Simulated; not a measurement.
## Run report: TiO2, geometry relaxation (part 1 of 2)

System: TiO2 (6 atoms in the cell).
Method: DFT, r2SCAN, plane waves, PAW, no spin polarisation.

The structure derives from a Materials Project entry. The geometry comes from this level: PBE. Figures and captions count atoms from 1; the log counts them from 0 in places.

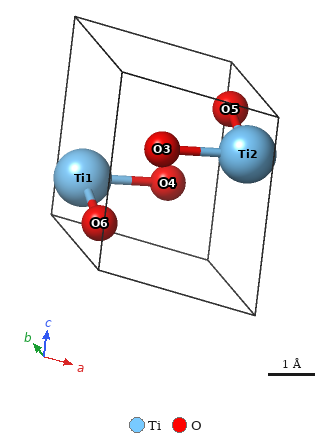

**Figure 1.** The structure as given in the input (ball-and-stick view of the cell of the calculation, seen slightly off an axis; atoms are numbered from 1 in the order of the input). Near neighbours in the crystal (not all of them lie inside the picture): Ti has 6 O at 1.95 to 2.00 Å; O has 3 Ti at 1.95 to 2.00 Å.

### Key numbers

```tsv
quantity	value
outcome	converged
space group (tolerance 0.01 Å)	I4₁/amd (141)
electrons treated	48
free energy	−7292.6633 eV
Fermi energy	8.168 eV
gap on the k-point mesh	2.58 eV
pressure	0.01 GPa
final volume	68.39 Å³
largest force (length of the vector) at the end	0.001 eV/Å
final cell	a = 3.778 Å, b = 3.778 Å, c = 5.486 Å, α = 110.14°, β = 110.14°, γ = 90.00°
hardware	4 threads of Intel Xeon (Granite Rapids), 64 GiB of memory available, shared host
wall time	12 s (CPU time 47 s)
peak memory	0.71 GiB
```

### Input file
```yaml
crystal:
  lattice:
    - [2.6861077653, -2.6861719524, -0.0195642582]
    - [2.6861077653, 2.6861719524, -0.0195642582]
    - [-2.6488176844, 0.0, 4.8695033964]
  atoms:
    - { symbol: Ti, position: [0.1251061462, 0.8748938538, 0.25] }
    - { symbol: Ti, position: [0.8748938538, 0.1251061462, 0.75] }
    - { symbol: O, position: [0.3313992509, 0.0816161485, 0.6629152268] }
    - { symbol: O, position: [0.6686007491, 0.9183838515, 0.3370847732] }
    - { symbol: O, position: [0.9183838515, 0.6686007491, 0.8370847732] }
    - { symbol: O, position: [0.0816161485, 0.3313992509, 0.1629152268] }
kpoints:
  mp_grid: { grid: [6, 6, 6] }
hamiltonian:
  xc: r2scan
scf:
  occupations: { method: fermi_dirac, width: 0.02 }
relax:
  f_tol: 0.005
  cell: {}
output:
  write_density: true
  write_potential: true
  elf: true
  volumetric_format: npy
```

Run as:
```bash
dft run input.yaml --threads 4 --pin off --max-ram 6451MiB --backend cpu --events-out ev --progress --plain --runs-dir out
```

### The program's output
```
Engine: dft, x86_64-unknown-linux-gnu
Pseudopotentials: kind: paw
Pseudopotential: Ti, paw, valence charge 12, recommended cutoff 500 eV (meta_gga), Ti.paw
Pseudopotential: O, paw, valence charge 6, recommended cutoff 500 eV (meta_gga), O.paw
Functional definition: r2SCAN
  parameter k0 = 0.174
  parameter k1 = 0.065
  parameter a1 = 4.9479
  exchange = r2scan_x(k0 = k0, k1 = k1, a1 = a1)
  correlation = r2scan_c
Crystal: 6 atoms, lattice volume = 69.992 Å³
Basis set: ecut = 500 eV, 1741 PW (Γ), exchange–correlation on 120×120×180 points (64 copies of the dense FFT grid, shifted against one another)
Bands: 30, of which v1, the nominal top of the filled ones, is band 24 counted from 1 (23 counted from 0)
Symmetry: 4 space group operations
Space group: C2/c (ITA 15), of the structure as read, at distance tolerance 4.1e-5 Å
k-points: 68 of 216
Non-local potential: Ti, projectors of the file, l = 0: 3, l = 1: 2, l = 2: 3, l = 3: 1
Non-local potential: O, projectors of the file, l = 0: 2, l = 1: 2, l = 2: 1
PAW form: soft (Blöchl's): semilocal exchange-correlation on the pseudo side does not see the compensation charge
PAW frozen core: Ti, regenerated for the run's functional (the file was generated under x = pbe(κ = 0.804, μ = 0.2195149727645171), c = pbe(β = 0.06672455060314922))
PAW frozen core: O, regenerated for the run's functional (the file was generated under x = pbe(κ = 0.804, μ = 0.2195149727645171), c = pbe(β = 0.06672455060314922))
PAW one-centre angular grid: Ti, 590 points (default); XC on 160 Gauss nodes
PAW one-centre angular grid: O, 302 points (default); XC on 160 Gauss nodes
Initial density: superposition of atomic densities (neutral atoms: chi_scale 0, normalization atom), corrected by the library's trained network
Initial wavefunctions: pseudopotential atomic-orbital guess
Functional: x = r2scan, c = r2scan; τ floored in thin density (d = 2e-4 eV/Å³)
SCF iter   1: F=—  HF=-7292.623199 eV  |F-HF|=—  |Δ(HF+E_count)|=         —  Δρ=2.68e-2  dr2=5.94e-1  dr2_τ=3.81e-1  ethr=1.77e-3  ⟨swp⟩=5.9  Hψ=8513  notcnv=0
preconditioner: auto → Resta (q_TF=auto, 2.562 Å⁻¹)  ε∞=6.6  [insulator: Δε(μ)=3.072 eV  Ē_g=10.647 eV  σ=0.020 eV  W_gap=1.00  n_scr=22 (ndim 8)  ℏωp=25.1 eV  f_vac=0.107  D(μ)=0.00/eV (n_scr^D=0)  ε∞_Penn≈6.6]
SCF iter   2: F=—  HF=-7292.647461 eV  |F-HF|=—  |Δ(HF+E_count)|=   2.43e-2  Δρ=1.26e-2  dr2=5.60e-2  dr2_τ=3.13e-2  ethr=1.24e-3  ⟨swp⟩=2.9  Hψ=4418  notcnv=0  defer=118
SCF iter   3: F=—  HF=-7292.640475 eV  |F-HF|=—  |Δ(HF+E_count)|=   6.99e-3  Δρ=4.05e-3  dr2=7.13e-3  dr2_τ=5.95e-4  ethr=1.17e-4  ⟨swp⟩=2.0  Hψ=3276  notcnv=0  defer=118
SCF iter   4: F=—  HF=-7292.640456 eV  |F-HF|=—  |Δ(HF+E_count)|=   1.84e-5  Δρ=1.14e-3  dr2=5.27e-4  dr2_τ=1.12e-4  ethr=1.49e-5  ⟨swp⟩=2.0  Hψ=3017  notcnv=0  defer=118
SCF iter   5: F=—  HF=-7292.640540 eV  |F-HF|=—  |Δ(HF+E_count)|=   8.32e-5  Δρ=1.95e-4  dr2=3.88e-5  dr2_τ=1.76e-6  ethr=1.10e-6  ⟨swp⟩=2.1  Hψ=3180  notcnv=0  defer=118
SCF iter   6: F=—  HF=-7292.640546 eV  |F-HF|=—  |Δ(HF+E_count)|=   6.14e-6  Δρ=4.87e-5  dr2=2.46e-6  dr2_τ=1.03e-7  ethr=8.09e-8  ⟨swp⟩=2.7  Hψ=3283  notcnv=0  defer=118
SCF iter   7: F=—  HF=-7292.640546 eV  |F-HF|=—  |Δ(HF+E_count)|=   4.26e-7  Δρ=2.41e-5  dr2=4.84e-7  dr2_τ=2.08e-8  ethr=5.12e-9  ⟨swp⟩=2.2  Hψ=2998  notcnv=0  defer=118
SCF iter   8: F=-7292.640546 eV  HF=-7292.640546 eV  |F-HF|=9.90e-10  |Δ(HF+E_count)|=   3.40e-8  Δρ=2.47e-6  dr2=4.72e-9  dr2_τ=1.45e-10  ethr=2.08e-10  ⟨swp⟩=8.9  Hψ=11872  notcnv=0
SCF 1 converged in 8 iterations: F = -7292.640546 eV  dr2 = 4.72e-9
  greatest PAW one-centre occupation: 1.000 electrons in one spin orbital (limit 2), on the Ti atom at site 1 (counted from 0), in its partial waves of l = 0
relax step   1: F+E_penalty+E_count = -7292.64054604 eV  Δ(F+E_penalty+E_count) = +0.000e0 eV  max|allowed force component| = 8.658e-2 eV/Å  Δτ_max = 0.0000 Å  P = -4.659 GPa  Ω = 69.992 Å³  (8 SCF iters, dr2 threshold 1.00e-7 eV, accepted)
Crystal: 6 atoms, lattice volume = 68.861 Å³
Basis set: ecut = 500 eV, 1709 PW (Γ), exchange–correlation on 120×120×180 points (64 copies of the dense FFT grid, shifted against one another)
Initial density: handed on by an earlier stage of this run
Initial wavefunctions: those handed on with the density
iter 1 solved again at ethr=7.15e-6 eV; its pass at ethr=3.10e-3 eV (dr2=3.43e-3 eV) is discarded
SCF iter   1: F=—  HF=-7292.653731 eV  |F-HF|=—  |Δ(HF+E_count)|=         —  Δρ=2.46e-3  dr2=3.87e-3  dr2_τ=1.36e-2  ethr=7.15e-6  ⟨swp⟩=1.2  Hψ=11913  notcnv=0
preconditioner: auto → Resta (q_TF=auto, 2.569 Å⁻¹)  ε∞=7.1  [insulator: Δε(μ)=2.597 eV  Ē_g=10.291 eV  σ=0.020 eV  W_gap=1.00  n_scr=22 (ndim 8)  ℏωp=25.3 eV  f_vac=0.099  D(μ)=0.00/eV (n_scr^D=0)  ε∞_Penn≈7.1]
SCF iter   2: F=—  HF=-7292.662150 eV  |F-HF|=—  |Δ(HF+E_count)|=   8.42e-3  Δρ=9.28e-4  dr2=7.64e-4  dr2_τ=1.09e-4  ethr=7.15e-6  ⟨swp⟩=2.0  Hψ=3549  notcnv=0
SCF iter   3: F=—  HF=-7292.662104 eV  |F-HF|=—  |Δ(HF+E_count)|=   4.56e-5  Δρ=5.15e-4  dr2=2.70e-4  dr2_τ=9.31e-6  ethr=1.59e-6  ⟨swp⟩=2.0  Hψ=3180  notcnv=0
SCF iter   4: F=—  HF=-7292.662077 eV  |F-HF|=—  |Δ(HF+E_count)|=   2.76e-5  Δρ=1.83e-4  dr2=3.05e-5  dr2_τ=1.59e-6  ethr=5.62e-7  ⟨swp⟩=2.0  Hψ=2870  notcnv=0
SCF iter   5: F=—  HF=-7292.662080 eV  |F-HF|=—  |Δ(HF+E_count)|=   3.09e-6  Δρ=6.39e-5  dr2=2.71e-6  dr2_τ=2.66e-7  ethr=6.35e-8  ⟨swp⟩=2.2  Hψ=2833  notcnv=0
SCF iter   6: F=-7292.662080 eV  HF=-7292.662080 eV  |F-HF|=9.89e-9  |Δ(HF+E_count)|=   4.19e-7  Δρ=1.10e-5  dr2=9.41e-8  dr2_τ=7.17e-9  ethr=1.25e-9  ⟨swp⟩=9.2  Hψ=12978  notcnv=0
SCF 2 converged in 6 iterations: F = -7292.662080 eV  dr2 = 9.41e-8
relax step   2: F+E_penalty+E_count = -7292.66208005 eV  Δ(F+E_penalty+E_count) = -2.153e-2 eV  max|allowed force component| = 1.936e-2 eV/Å  Δτ_max = 0.0034 Å  P = -1.334 GPa  Ω = 68.861 Å³  energy of the carried Pulay correction = +6.749e-4 eV  (6 SCF iters, dr2 threshold 6.00e-7 eV, accepted)
Crystal: 6 atoms, lattice volume = 68.392 Å³
Basis set: ecut = 500 eV, 1693 PW (Γ), exchange–correlation on 120×120×180 points (64 copies of the dense FFT grid, shifted against one another)
iter 1 solved again at ethr=1.65e-6 eV; its pass at ethr=3.10e-3 eV (dr2=7.94e-4 eV) is discarded
SCF iter   1: F=—  HF=-7292.662732 eV  |F-HF|=—  |Δ(HF+E_count)|=         —  Δρ=1.01e-3  dr2=6.30e-4  dr2_τ=3.14e-3  ethr=1.65e-6  ⟨swp⟩=2.0  Hψ=11461  notcnv=0
preconditioner: auto → none  [insulator: Δε(μ)=2.595 eV  Ē_g=10.325 eV  σ=0.020 eV  W_gap=1.00  n_scr=14 (ndim 8)  ℏωp=25.4 eV  f_vac=0.100  D(μ)=0.00/eV (n_scr^D=0)  ε∞_Penn≈7.1]
SCF iter   2: F=—  HF=-7292.664305 eV  |F-HF|=—  |Δ(HF+E_count)|=   1.57e-3  Δρ=6.46e-4  dr2=2.45e-4  dr2_τ=4.39e-5  ethr=1.31e-6  ⟨swp⟩=2.2  Hψ=3799  notcnv=0
SCF iter   3: F=—  HF=-7292.664280 eV  |F-HF|=—  |Δ(HF+E_count)|=   2.46e-5  Δρ=3.40e-4  dr2=8.16e-5  dr2_τ=7.04e-6  ethr=5.11e-7  ⟨swp⟩=2.3  Hψ=3263  notcnv=0
SCF iter   4: F=—  HF=-7292.664271 eV  |F-HF|=—  |Δ(HF+E_count)|=   8.74e-6  Δρ=1.27e-4  dr2=1.02e-5  dr2_τ=3.89e-7  ethr=1.70e-7  ⟨swp⟩=2.0  Hψ=2455  notcnv=0
SCF iter   5: F=-7292.664272 eV  HF=-7292.664272 eV  |F-HF|=4.51e-8  |Δ(HF+E_count)|=   5.45e-7  Δρ=2.98e-5  dr2=5.16e-7  dr2_τ=3.10e-8  ethr=1.25e-9  ⟨swp⟩=7.4  Hψ=13480  notcnv=0
SCF 3 converged in 5 iterations: F = -7292.664272 eV  dr2 = 5.16e-7
relax step   3: F+E_penalty+E_count = -7292.66427174 eV  Δ(F+E_penalty+E_count) = -2.192e-3 eV  max|allowed force component| = 4.070e-3 eV/Å  Δτ_max = 0.0026 Å  P = +0.075 GPa  Ω = 68.392 Å³  energy of the carried Pulay correction = +9.581e-4 eV  (5 SCF iters, dr2 threshold 6.00e-7 eV, accepted)
Crystal: 6 atoms, lattice volume = 68.398 Å³
iter 1 solved again at ethr=2.61e-8 eV; its pass at ethr=3.10e-3 eV (dr2=1.25e-5 eV) is discarded
SCF iter   1: F=—  HF=-7292.664251 eV  |F-HF|=—  |Δ(HF+E_count)|=         —  Δρ=2.39e-4  dr2=1.83e-5  dr2_τ=2.88e-4  ethr=2.61e-8  ⟨swp⟩=3.0  Hψ=12213  notcnv=0
preconditioner: auto → none  [insulator: Δε(μ)=2.583 eV  Ē_g=10.315 eV  σ=0.020 eV  W_gap=1.00  n_scr=14 (ndim 8)  ℏωp=25.4 eV  f_vac=0.101  D(μ)=0.00/eV (n_scr^D=0)  ε∞_Penn≈7.1]
SCF iter   2: F=—  HF=-7292.664316 eV  |F-HF|=—  |Δ(HF+E_count)|=   6.46e-5  Δρ=1.06e-4  dr2=3.20e-6  dr2_τ=3.18e-7  ethr=2.61e-8  ⟨swp⟩=2.0  Hψ=3672  notcnv=0
SCF iter   3: F=—  HF=-7292.664316 eV  |F-HF|=—  |Δ(HF+E_count)|=   5.61e-7  Δρ=3.70e-5  dr2=7.46e-7  dr2_τ=1.03e-7  ethr=6.67e-9  ⟨swp⟩=2.3  Hψ=3017  notcnv=0
SCF iter   4: F=—  HF=-7292.664316 eV  |F-HF|=—  |Δ(HF+E_count)|=   1.74e-7  Δρ=3.64e-5  dr2=8.77e-7  dr2_τ=8.12e-8  ethr=1.55e-9  ⟨swp⟩=2.0  Hψ=3128  notcnv=0
SCF iter   5: F=—  HF=-7292.664316 eV  |F-HF|=—  |Δ(HF+E_count)|=   1.23e-7  Δρ=1.59e-5  dr2=1.56e-7  dr2_τ=3.43e-9  ethr=1.55e-9  ⟨swp⟩=2.0  Hψ=2457  notcnv=0
SCF iter   6: F=-7292.664316 eV  HF=-7292.664316 eV  |F-HF|=3.04e-9  |Δ(HF+E_count)|=   1.84e-8  Δρ=2.99e-6  dr2=4.59e-9  dr2_τ=1.89e-10  ethr=8.79e-11  ⟨swp⟩=6.4  Hψ=12166  notcnv=0
SCF 4 converged in 6 iterations: F = -7292.664316 eV  dr2 = 4.59e-9
relax step   4: F+E_penalty+E_count = -7292.66431631 eV  Δ(F+E_penalty+E_count) = -4.457e-5 eV  max|allowed force component| = 1.047e-2 eV/Å  Δτ_max = 0.0012 Å  P = +0.012 GPa  Ω = 68.398 Å³  energy of the carried Pulay correction = +9.549e-4 eV  (6 SCF iters, dr2 threshold 4.22e-8 eV, accepted)
Crystal: 6 atoms, lattice volume = 68.390 Å³
iter 1 solved again at ethr=5.65e-9 eV; its pass at ethr=3.10e-3 eV (dr2=2.71e-6 eV) is discarded
SCF iter   1: F=—  HF=-7292.664333 eV  |F-HF|=—  |Δ(HF+E_count)|=         —  Δρ=7.06e-5  dr2=2.84e-6  dr2_τ=7.01e-5  ethr=5.65e-9  ⟨swp⟩=2.0  Hψ=10448  notcnv=0
preconditioner: auto → none  [insulator: Δε(μ)=2.580 eV  Ē_g=10.314 eV  σ=0.020 eV  W_gap=1.00  n_scr=14 (ndim 8)  ℏωp=25.4 eV  f_vac=0.101  D(μ)=0.00/eV (n_scr^D=0)  ε∞_Penn≈7.1]
SCF iter   2: F=—  HF=-7292.664335 eV  |F-HF|=—  |Δ(HF+E_count)|=   2.24e-6  Δρ=3.19e-5  dr2=4.79e-7  dr2_τ=5.24e-8  ethr=5.65e-9  ⟨swp⟩=2.0  Hψ=3128  notcnv=0
SCF iter   3: F=—  HF=-7292.664335 eV  |F-HF|=—  |Δ(HF+E_count)|=   1.72e-7  Δρ=3.74e-5  dr2=9.31e-7  dr2_τ=8.58e-8  ethr=9.99e-10  ⟨swp⟩=2.4  Hψ=3803  notcnv=0
SCF iter   4: F=-7292.664335 eV  HF=-7292.664335 eV  |F-HF|=2.78e-9  |Δ(HF+E_count)|=   1.77e-7  Δρ=6.76e-6  dr2=1.10e-8  dr2_τ=1.69e-9  ethr=4.09e-11  ⟨swp⟩=6.4  Hψ=13497  notcnv=0
SCF 5 converged in 4 iterations: F = -7292.664335 eV  dr2 = 1.10e-8
relax step   5: F+E_penalty+E_count = -7292.66433488 eV  Δ(F+E_penalty+E_count) = -1.857e-5 eV  max|allowed force component| = 1.220e-3 eV/Å  Δτ_max = 0.0006 Å  P = +0.002 GPa  Ω = 68.390 Å³  energy of the carried Pulay correction = +9.594e-4 eV  (4 SCF iters, dr2 threshold 1.96e-8 eV, accepted)
Initial wavefunctions: pseudopotential atomic-orbital guess (no wavefunctions were taken with the density)
iter 1 solved again at ethr=8.25e-9 eV; its pass at ethr=3.10e-3 eV (dr2=3.96e-6 eV) is discarded
SCF iter   1: F=—  HF=-7292.663333 eV  |F-HF|=—  |Δ(HF+E_count)|=         —  Δρ=7.63e-5  dr2=3.80e-7  dr2_τ=2.16e-6  ethr=8.25e-9  ⟨swp⟩=3.7  Hψ=14749  notcnv=0
SCF iter   2: F=—  HF=-7292.663334 eV  |F-HF|=—  |Δ(HF+E_count)|=   7.38e-7  Δρ=3.80e-5  dr2=9.33e-8  dr2_τ=1.35e-7  ethr=7.92e-10  ⟨swp⟩=2.2  Hψ=3121  notcnv=0
SCF iter   3: F=—  HF=-7292.663334 eV  |F-HF|=—  |Δ(HF+E_count)|=   2.19e-7  Δρ=4.01e-6  dr2=5.00e-9  dr2_τ=1.38e-9  ethr=1.94e-10  ⟨swp⟩=2.0  Hψ=3082  notcnv=0
SCF iter   4: F=—  HF=-7292.663334 eV  |F-HF|=—  |Δ(HF+E_count)|=  4.94e-10  Δρ=1.71e-6  dr2=2.00e-9  dr2_τ=1.91e-10  ethr=1.04e-11  ⟨swp⟩=2.0  Hψ=3128  notcnv=0
SCF iter   5: F=—  HF=-7292.663334 eV  |F-HF|=—  |Δ(HF+E_count)|=  3.25e-10  Δρ=5.64e-7  dr2=6.39e-11  dr2_τ=3.87e-11  ethr=4.17e-12  ⟨swp⟩=2.4  Hψ=3373  notcnv=0
SCF iter   6: F=-7292.663334 eV  HF=-7292.663334 eV  |F-HF|=7.28e-12  |Δ(HF+E_count)|=  1.23e-10  Δρ=1.53e-7  dr2=1.07e-11  dr2_τ=2.59e-12  ethr=1.00e-12  ⟨swp⟩=6.0  Hψ=8888  notcnv=0
SCF 6 converged in 6 iterations: F = -7292.663334 eV  dr2 = 1.07e-11
relax step   6: F+E_penalty+E_count = -7292.66333379 eV  Δ(F+E_penalty+E_count) = +1.001e-3 eV  max|allowed force component| = 1.380e-3 eV/Å  Δτ_max = 0.0000 Å  P = +0.012 GPa  Ω = 68.390 Å³  stress off target by 1.99e-2 GPa  SCF on the basis re-selected at this cell (its energy is not comparable with the rows above)  (6 SCF iters)
```

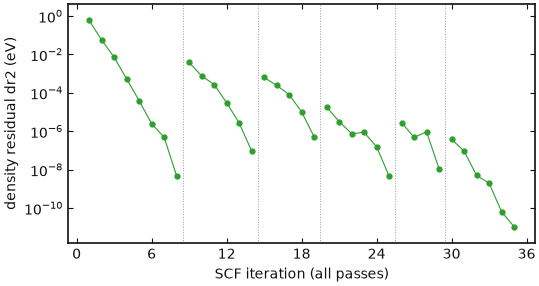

**Figure 2.** Convergence of the self-consistent field: density residual dr2 against the SCF iteration. The dotted lines part the SCF passes of the relaxation: geometry steps, rejected trials and re-solves on a re-selected basis. The 6 passes take 4 to 8 iterations each, 35 in all.

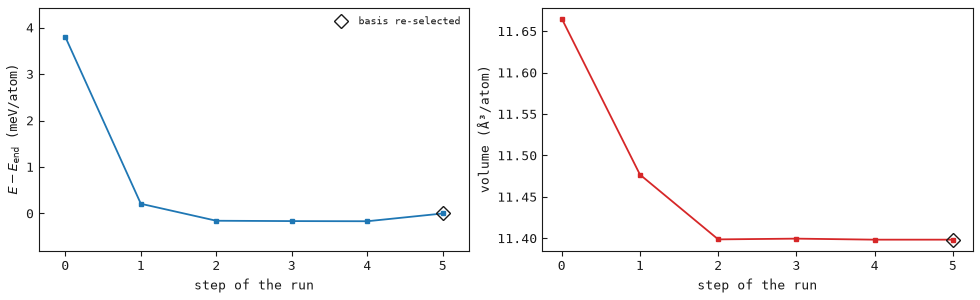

**Figure 3.** Progress of the relaxation, step by step (the first geometry is step 0 here and step 1 in the log).
